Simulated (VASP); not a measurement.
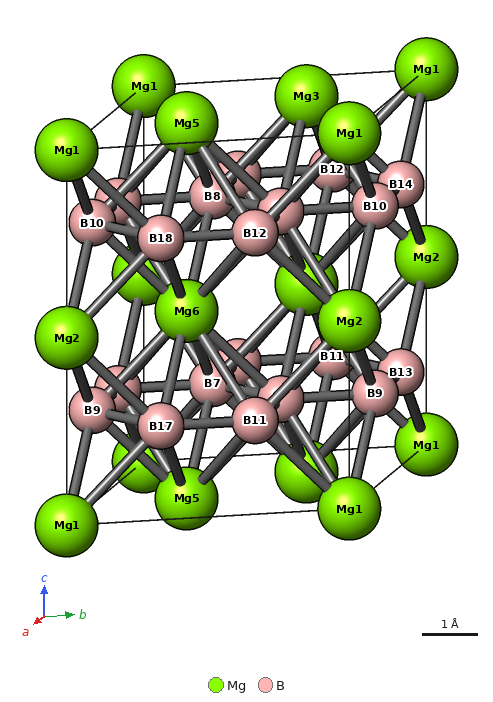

**Figure 1.** The structure (ball-and-stick view of the cell of the calculation, seen slightly off an axis; atoms are numbered from 1 in the order of the input).

# Core levels calculation of MgB₂ (part 1 of 2)

The run: core levels calculation of MgB₂ (P6/mmm, 18 atoms in the cell). Method and program: Kohn-Sham DFT of a periodic cell, PBEsol, VASP PAW PBE potentials, recommended, no spin polarisation (VASP 6.6.1).

The structure derives from an entry of the Crystallography Open Database.

### INCAR
```
PREC = Accurate
ENCUT = 300
EDIFF = 1E-6
ISMEAR = 1
SIGMA = 0.1
LREAL = False
LASPH = True
NELM = 60
ALGO = Fast
ISIF = 2
LWAVE = False
LCHARG = False
GGA = PS
ICORELEVEL = 1
KPAR = 4
```

### KPOINTS
```
Automatic mesh
0
Gamma
  7 7 5
```

### POSCAR
```
MgB2
1.0
    4.6275000000      2.6716883710      0.0000000000
   -4.6275000000      2.6716883710      0.0000000000
    0.0000000000      0.0000000000      7.0460000000
Mg B
6 12
Direct
    0.0000000000      0.0000000000      0.0000000000
    0.0000000000      0.0000000000      0.5000000000
    0.3333333333      0.6666666667      0.0000000000
    0.3333333333      0.6666666667      0.5000000000
    0.6666666667      0.3333333333      0.0000000000
    0.6666666667      0.3333333333      0.5000000000
    0.3333333333      0.3333333334      0.2500000000
    0.3333333333      0.3333333334      0.7500000000
    0.6666666667      0.0000000000      0.2500000000
    0.6666666667      0.0000000000      0.7500000000
    0.0000000000      0.6666666667      0.2500000000
    0.0000000000      0.6666666667      0.7500000000
    0.3333333333      1.0000000000      0.2500000000
    0.3333333333      1.0000000000      0.7500000000
    0.6666666667      0.6666666666      0.2500000000
    0.6666666667      0.6666666666      0.7500000000
    0.0000000000      0.3333333333      0.2500000000
    0.0000000000      0.3333333333      0.7500000000
```

Run on 4 threads of Intel Xeon (Granite Rapids), 64 GiB of memory available, shared host.

Run as:
```bash
cat potpaw_PBE.64/Mg/POTCAR potpaw_PBE.64/B/POTCAR > POTCAR
mpirun -np 4 vasp_std > vasp.out
```

### OSZICAR
```
N       E                     dE             d eps       ncg     rms          rms(c)
DAV:   1     0.511985342681E+02    0.51199E+02   -0.14246E+04  1656   0.773E+02
DAV:   2    -0.998135185194E+02   -0.15101E+03   -0.14142E+03  2200   0.153E+02
DAV:   3    -0.106528897698E+03   -0.67154E+01   -0.66132E+01  2024   0.338E+01
DAV:   4    -0.106607597548E+03   -0.78700E-01   -0.78571E-01  2064   0.374E+00
DAV:   5    -0.106609284266E+03   -0.16867E-02   -0.16860E-02  2060   0.535E-01    0.129E+01
RMM:   6    -0.984140539809E+02    0.81952E+01   -0.11238E+01  1654   0.107E+01    0.631E+00
RMM:   7    -0.972351119561E+02    0.11789E+01   -0.98104E+00  1712   0.101E+01    0.208E+00
RMM:   8    -0.977540061179E+02   -0.51889E+00   -0.42303E+00  1665   0.684E+00    0.300E+00
RMM:   9    -0.971771689702E+02    0.57684E+00   -0.82268E-01  1761   0.305E+00    0.765E-01
RMM:  10    -0.971529100220E+02    0.24259E-01   -0.29352E-01  1799   0.183E+00    0.108E-01
RMM:  11    -0.971549980652E+02   -0.20880E-02   -0.21192E-02  1857   0.607E-01    0.745E-02
RMM:  12    -0.971551016971E+02   -0.10363E-03   -0.27056E-03  1929   0.196E-01    0.583E-02
RMM:  13    -0.971550550179E+02    0.46679E-04   -0.48692E-04  1899   0.836E-02    0.365E-02
RMM:  14    -0.971550128583E+02    0.42160E-04   -0.14633E-04  1887   0.438E-02    0.171E-02
RMM:  15    -0.971550066166E+02    0.62417E-05   -0.37163E-05  1892   0.235E-02    0.461E-03
RMM:  16    -0.971550057793E+02    0.83733E-06   -0.48480E-06  1468   0.821E-03
   1 F= -.97155006E+02 E0= -.97154904E+02  d E =-.305715E-03
```

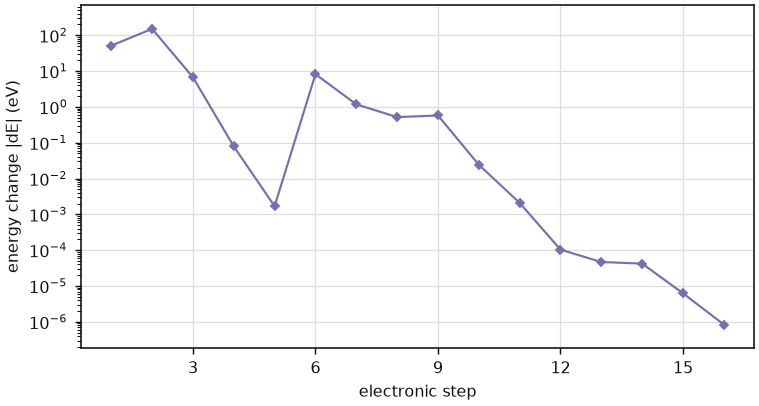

**Figure 2.** Convergence of the self-consistent field: energy change |dE| against the electronic step. It takes 16 electronic steps. The density is held fixed in the first few steps, and dE rises again when its update begins.

### Parts of OUTCAR
```
PREC = Accurate
   ENCUT = 300
   EDIFF = 1E-6
   ISMEAR = 1
   LREAL = False
   LASPH = True
   NELM = 60
   ISIF = 2
   GGA = PS

 ion  position               nearest neighbor table
   1  0.000  0.000  0.000-   9 2.51  10 2.51  11 2.51  12 2.51  13 2.51  14 2.51  17 2.51  18 2.51
                            15 2.51  16 2.51   7 2.51   8 2.51   3 3.08   5 3.08   5 3.09   3 3.09
   2  0.000  0.000  0.500-   9 2.51  10 2.51  11 2.51  12 2.51  13 2.51  14 2.51  17 2.51  18 2.51
                            15 2.51  16 2.51   7 2.51   8 2.51   4 3.08   6 3.08   6 3.09   4 3.09
   3  0.333  0.667  0.000-  11 2.51  12 2.51  13 2.51  14 2.51   7 2.51   8 2.51   9 2.51  10 2.51
                            17 2.51  18 2.51  15 2.51  16 2.51   1 3.08   5 3.08   5 3.08   1 3.09
   4  0.333  0.667  0.500-  11 2.51  12 2.51  13 2.51  14 2.51   7 2.51   8 2.51   9 2.51  10 2.51
                            17 2.51  18 2.51  15 2.51  16 2.51   2 3.08   6 3.08   6 3.08   2 3.09
   5  0.667  0.333  0.000-   9 2.51  10 2.51  17 2.51  18 2.51  15 2.51  16 2.51  11 2.51  12 2.51
                            13 2.51  14 2.51   7 2.51   8 2.51   1 3.08   3 3.08   3 3.08   1 3.09
   6  0.667  0.333  0.500-   9 2.51  10 2.51  17 2.51  18 2.51  15 2.51  16 2.51  11 2.51  12 2.51
                            13 2.51  14 2.51   7 2.51   8 2.51   2 3.08   4 3.08   4 3.08   2 3.09
   7  0.333  0.333  0.250-  17 1.78  15 1.78  13 1.78   4 2.51   3 2.51   2 2.51   1 2.51   6 2.51
                             5 2.51
   8  0.333  0.333  0.750-  18 1.78  16 1.78  14 1.78   4 2.51   3 2.51   2 2.51   1 2.51   6 2.51
                             5 2.51
   9  0.667  0.000  0.250-  17 1.78  15 1.78  13 1.78   6 2.51   1 2.51   2 2.51   5 2.51   4 2.51
                             3 2.51
  10  0.667  0.000  0.750-  18 1.78  16 1.78  14 1.78   6 2.51   1 2.51   2 2.51   5 2.51   4 2.51
                             3 2.51
  11  0.000  0.667  0.250-  15 1.78  13 1.78  17 1.78   4 2.51   1 2.51   2 2.51   3 2.51   6 2.51
                             5 2.51
  12  0.000  0.667  0.750-  16 1.78  14 1.78  18 1.78   4 2.51   1 2.51   2 2.51   3 2.51   6 2.51
                             5 2.51
  13  0.333  0.000  0.250-  11 1.78   7 1.78   9 1.78   4 2.51   1 2.51   2 2.51   3 2.51   6 2.51
                             5 2.51
  14  0.333  0.000  0.750-  12 1.78   8 1.78  10 1.78   4 2.51   1 2.51   2 2.51   3 2.51   6 2.51
                             5 2.51
  15  0.667  0.667  0.250-  11 1.78   7 1.78   9 1.78   6 2.51   5 2.51   2 2.51   1 2.51   4 2.51
                             3 2.51
  16  0.667  0.667  0.750-  12 1.78   8 1.78  10 1.78   6 2.51   5 2.51   2 2.51   1 2.51   4 2.51
                             3 2.51
  17  0.000  0.333  0.250-   7 1.78   9 1.78  11 1.78   6 2.51   1 2.51   2 2.51   5 2.51   4 2.51
                             3 2.51
  18  0.000  0.333  0.750-   8 1.78  10 1.78  12 1.78   6 2.51   1 2.51   2 2.51   5 2.51   4 2.51
                             3 2.51

  LATTYP: Found a hexagonal cell.
 ALAT       =     5.3433767415
 C/A-ratio  =     1.3186418141

  Lattice vectors:

 A1 = (   4.6275000000,   2.6716883710,   0.0000000000)
 A2 = (  -4.6275000000,   2.6716883710,   0.0000000000)
 A3 = (   0.0000000000,   0.0000000000,   7.0460000000)

Analysis of symmetry for initial positions (statically):
=====================================================================
 Subroutine PRICEL returns following result:

  LATTYP: Found a hexagonal cell.
 ALAT       =     3.0850000000
 C/A-ratio  =     1.1419773096

  Lattice vectors:

 A1 = (  -1.5424999994,  -2.6716883710,   0.0000000000)
 A2 = (   3.0849999997,   0.0000000000,   0.0000000000)
 A3 = (   0.0000000000,   0.0000000000,   3.5230000000)

   6 primitive cells build up your supercell.

 Routine SETGRP: Setting up the symmetry group for a
 hexagonal supercell.

 Subroutine GETGRP returns: Found 24 space group operations
 (whereof 24 operations were pure point group operations)
 out of a pool of 24 trial point group operations.

The static configuration has the point symmetry D_6h.

Analysis of symmetry for dynamics (positions and initial velocities):
=====================================================================
 Subroutine PRICEL returns following result:

  LATTYP: Found a hexagonal cell.
 ALAT       =     3.0850000000
 C/A-ratio  =     1.1419773096

  Lattice vectors:

 A1 = (  -1.5424999994,  -2.6716883710,   0.0000000000)
 A2 = (   3.0849999997,   0.0000000000,   0.0000000000)
 A3 = (   0.0000000000,   0.0000000000,   3.5230000000)

   6 primitive cells build up your supercell.

 Routine SETGRP: Setting up the symmetry group for a
 hexagonal supercell.

 Subroutine GETGRP returns: Found 24 space group operations
 (whereof 24 operations were pure point group operations)
 out of a pool of 24 trial point group operations.

The dynamic configuration has the point symmetry D_6h.

 Subroutine INISYM returns: Found 24 space group operations
 (whereof 24 operations are pure point group operations),
 and found     6 'primitive' translations

----------------------------------------------------------------------------------------

                                     Primitive cell

  volume of cell :      29.0371

  direct lattice vectors                    reciprocal lattice vectors
    -1.542499999 -2.671688371  0.000000000     0.000000000 -0.374295150  0.000000000
     3.085000000  0.000000000  0.000000000     0.324149109 -0.187147575  0.000000000
     0.000000000  0.000000000  3.523000000     0.000000000  0.000000000  0.283848992

  length of vectors
     3.085000000  3.085000000  3.523000000     0.374295150  0.374295150  0.283848992

  position of ions in fractional coordinates (direct lattice)
     0.000000000  0.000000000  0.000000000
     0.333333333  0.666666667  0.500000000
     0.666666667  0.333333333  0.500000000

  ion indices of the primitive-cell ions
   primitive index   ion index
                 1           1
                 2           9
                 3          13

----------------------------------------------------------------------------------------

 KPOINTS: Automatic mesh

Automatic generation of k-mesh.
 Grid dimensions read from file:
 generate k-points for:    7    7    5

 Generating k-lattice:

  Cartesian coordinates                     Fractional coordinates (reciprocal lattice)
     0.015435672  0.026735368  0.000000000     0.142857143  0.000000000  0.000000000
    -0.015435672  0.026735368  0.000000000     0.000000000  0.142857143  0.000000000
     0.000000000  0.000000000  0.028384899     0.000000000  0.000000000  0.200000000

  Length of vectors
     0.030871344  0.030871344  0.028384899

  Shift w.r.t. Gamma in fractional coordinates (k-lattice)
     0.000000000  0.000000000  0.000000000

 Subroutine IBZKPT returns following result:
 ===========================================

 Found     24 irreducible k-points:

 Following reciprocal coordinates:
            Coordinates               Weight
  0.000000  0.000000  0.000000      1.000000
  0.142857  0.000000  0.000000      6.000000
  0.285714  0.000000  0.000000      6.000000
  0.428571 -0.000000  0.000000      6.000000
  0.142857  0.142857  0.000000      6.000000
  0.285714  0.142857  0.000000     12.000000
  0.428571  0.142857  0.000000      6.000000
  0.285714  0.285714  0.000000      6.000000
  0.000000  0.000000  0.200000      2.000000
  0.142857  0.000000  0.200000     12.000000
  0.285714  0.000000  0.200000     12.000000
  0.428571 -0.000000  0.200000     12.000000
  0.142857  0.142857  0.200000     12.000000
  0.285714  0.142857  0.200000     24.000000
  0.428571  0.142857  0.200000     12.000000
  0.285714  0.285714  0.200000     12.000000
  0.000000  0.000000  0.400000      2.000000
  0.142857  0.000000  0.400000     12.000000
  0.285714  0.000000  0.400000     12.000000
  0.428571 -0.000000  0.400000     12.000000
  0.142857  0.142857  0.400000     12.000000
  0.285714  0.142857  0.400000     24.000000
  0.428571  0.142857  0.400000     12.000000
  0.285714  0.285714  0.400000     12.000000
   k-points           NKPTS =     24   k-points in BZ     NKDIM =     24   number of bands    NBANDS=     34
   number of dos      NEDOS =    301   number of ions     NIONS =     18
   total plane-waves  NPLWV =  36000
   dimension x,y,z NGX =    30 NGY =   30 NGZ =   40
   dimension x,y,z NGXF=    60 NGYF=   60 NGZF=   80
   ions per type =               6  12
   NGX,Y,Z   is equivalent  to a cutoff of   9.33,  9.33,  9.44 a.u.
   NGXF,Y,Z  is equivalent  to a cutoff of  18.67, 18.67, 18.88 a.u.
 SYSTEM =  unknown system
   PREC   = accura    normal or accurate (medium, high low for compatibility)
   ISTART =      0    job   : 0-new  1-cont  2-samecut
   ICHARG =      2    charge: 1-file 2-atom 10-const
   ISPIN  =      1    spin polarized calculation?
   LNONCOLLINEAR =      F non collinear calculations
   LSORBIT =      F    spin-orbit coupling
   LASPH  =      T    aspherical Exc in radial PAW
   ENCUT  =  300.0 eV  22.05 Ry    4.70 a.u.   7.55  7.55  9.95*2*pi/ulx,y,z
   NELM   =     60;   NELMIN=  2; NELMDL= -5     # of ELM steps
   EDIFF  = 0.1E-05   stopping-criterion for ELM
   LREAL  =      F    real-space projection
   EDIFFG = 0.1E-04   stopping-criterion for IOM
   NSW    =      0    number of steps for IOM
   IBRION =     -1    ionic relax: 0-MD 1-quasi-New 2-CG
   NFREE  =      0    steps in history (QN), initial steepest desc. (CG)
   ISIF   =      2    stress and relaxation
   ISYM   =      2    0-nonsym 1-usesym 2-fastsym
   POTIM  = 0.5000    time-step for ionic-motion
   TEBEG  =    0.0;   TEEND  =   0.0 temperature during run
   PSTRESS=    0.0 pullay stress
   NELECT =      48.0000    total number of electrons
   NUPDOWN=      -1.0000    fix difference up-down
   EMIN   =  10.00;   EMAX   =-10.00  energy-range for DOS
   EFERMI =   0.00;   METHOD = LEGACY
   ISMEAR =     1;   SIGMA  =   0.10  broadening in eV -4-tet -1-fermi 0-gaus
   EFERMI_NEDOS =   21; number of points for ismear=-14 and -15
   IALGO  =     68    algorithm
   IMIX   =      4    mixing-type and parameters
     AMIX     =   0.40;   BMIX     =  1.00
     AMIX_MAG =   1.60;   BMIX_MAG =  1.00
  volume/ion in A,a.u.               =       9.68        65.32
  Fermi-wavevector in a.u.,A,eV,Ry     =   1.065255  2.013040 15.439462  1.134768
  Thomas-Fermi vector in A             =   2.200801
   LORBIT       =      0    0 simple, 1 ext, 2 COOP (PROOUT), +10 PAW based schemes
   GGA     = PS    functional components
   LHFCALC =     F    Hartree Fock is set to
   AEXX    =    0.0000 exact exchange contribution
   IVDW    =     0    specifies the selected vdW correction
   LEPSILON=     F    determine dielectric tensor
   LRPA    =     F    only Hartree local field effects (RPA)
 non-spin polarized calculation
 RMM-DIIS sequential band-by-band and
 Methfessel and Paxton  Order N= 1 SIGMA  =   0.10
  energy-cutoff  :      300.00
  volume of cell :      174.22
 maximum number of plane-waves:      2083
 NGX is ok and might be reduce to    30
   NGX = 15   NGY = 15   NGZ = 19

 number of electron      48.0000004 magnetization
```

The VASP run behind this (18 atoms in its input) took 13 s of wall time on 4 MPI ranks of Intel Xeon 6975P-C (Granite Rapids). The machine was shared, so the time is rough.
